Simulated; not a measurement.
# Magnetic order in a calculation of GdIn₅Rh

GdIn₅Rh, tetragonal, space group P4/mmm (No. 123). Collinear spins, PBE+U. Red arrows stand for moments up, blue ones for moments down; the arrows' direction in space is only a way to draw them. Other atoms are drawn small. Thin lines mark a cell that repeats in the calculation.

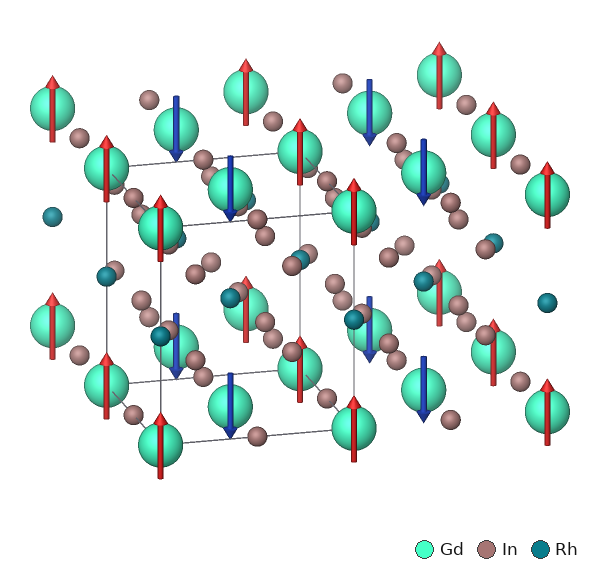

The Gd atoms carry 7.16 μB each, as the program attributes them to the atoms. Counted once each, as many moments point up as down, so the order is antiferromagnetic; the picture shows some atoms more than once. Seen from any one Gd atom, all four Gd at 4.65 Å are antiparallel; all four Gd at 6.57 Å are parallel. Whether this order is the lowest in energy takes runs of other orders to tell.

Cost of the run (SCF, PBE+U, spin-polarised, GdIn5Rh, 14 atoms, k-mesh 4×8×4, cutoff 420 eV): 16 s of wall time on 8 threads of Arm Neoverse V2, shared host.
